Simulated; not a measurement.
# How the atoms sit in K₃SbS₃

K₃SbS₃ (space group P2₁3, No. 198); a = 9.388 Å. This is the relaxed structure, by PBEsol.

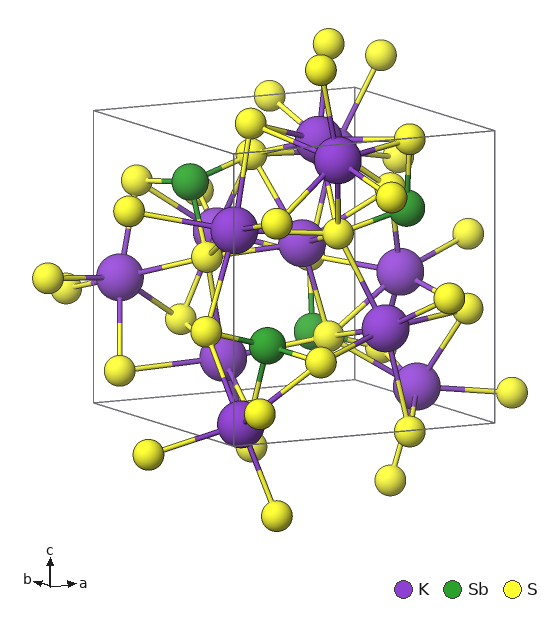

The frame is the conventional cell. Atoms beyond the cell are drawn where they complete the neighbours of those inside.

Each K has six S neighbours, 3.12–3.42 Å away. Each Sb has three S neighbours, 2.44 Å away. Each S is bound to six K and one Sb. Taken together, the bonds run through the whole crystal in three dimensions.

The conventional cell holds 4 formula units in 827.4 Å³, which makes a density of 2.69 g/cm³. Whether K₃SbS₃ takes this structure at room conditions isn't tested here.

Run time: 86 s on 4 threads of Arm Neoverse V1, shared host (cell relaxation, PBEsol, K3SbS3, 28 atoms, k-mesh 3×3×3, cutoff 420 eV).
